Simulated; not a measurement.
# Energy cuts through the bands of monolayer Ti₅S₈

A single sheet of Ti₅S₈, cut from the crystal (space group Cm), with relaxed atoms (a = 3.283 Å and b = 5.701 Å in the plane). On the left, the states along lines of the zone; on the right, cuts at fixed wave vector, each scaled to its own maximum. Calculated with the LDA functional (a plane-wave cutoff of 420 eV and 12 × 8 × 1 k-points). Zero is the Fermi level.

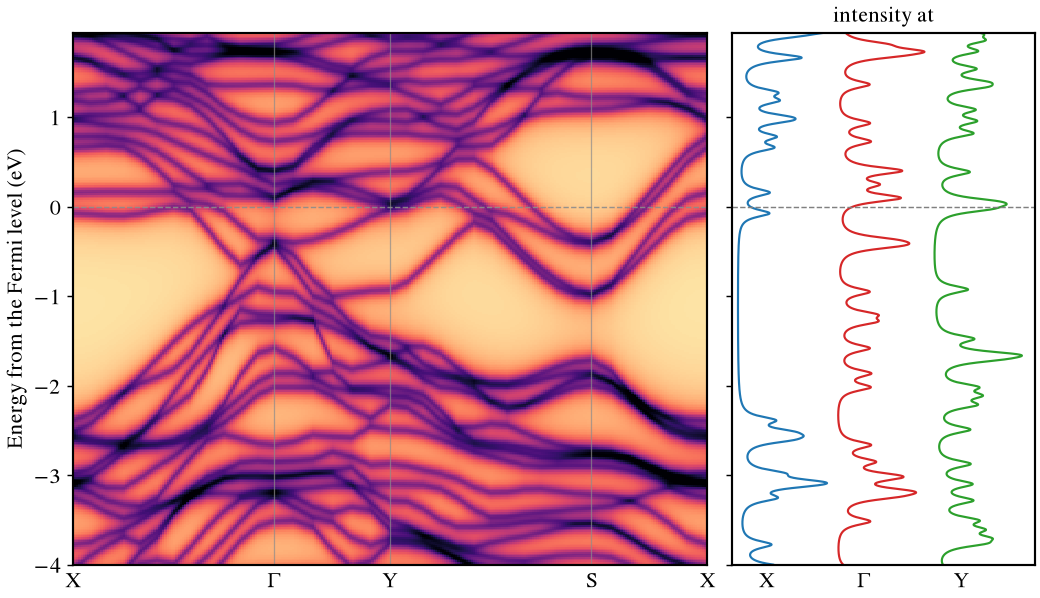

**At which energies does the curve at X peak, counting down from zero?** At −0.08, −2.39, −2.56 and −3.09 eV (and deeper ones).

**Is this a metal or does it have a gap?** Bands cross the Fermi level on this path, so the sheet is a metal in this calculation.

For this picture levels are drawn 100 meV wide (full width at half height), and joined by number between the computed points, so a crossing can look like a narrow gap; dark means much weight. The map holds no matrix elements and no lifetime beyond the drawn width, so a measured spectrum would differ in brightness. Photoemission itself sees only the part below zero. Whether Ti₅S₈ takes this crystal structure at room conditions isn't tested here. Spin–orbit coupling is left out.

Measured cost: 2.8 min on 2 threads of Arm Neoverse V1, shared host (SCF, states at listed k-points, fields at the nuclei and DOS, LDA, Ti5S8, 13 atoms, k-mesh 12×8×1, cutoff 420 eV).
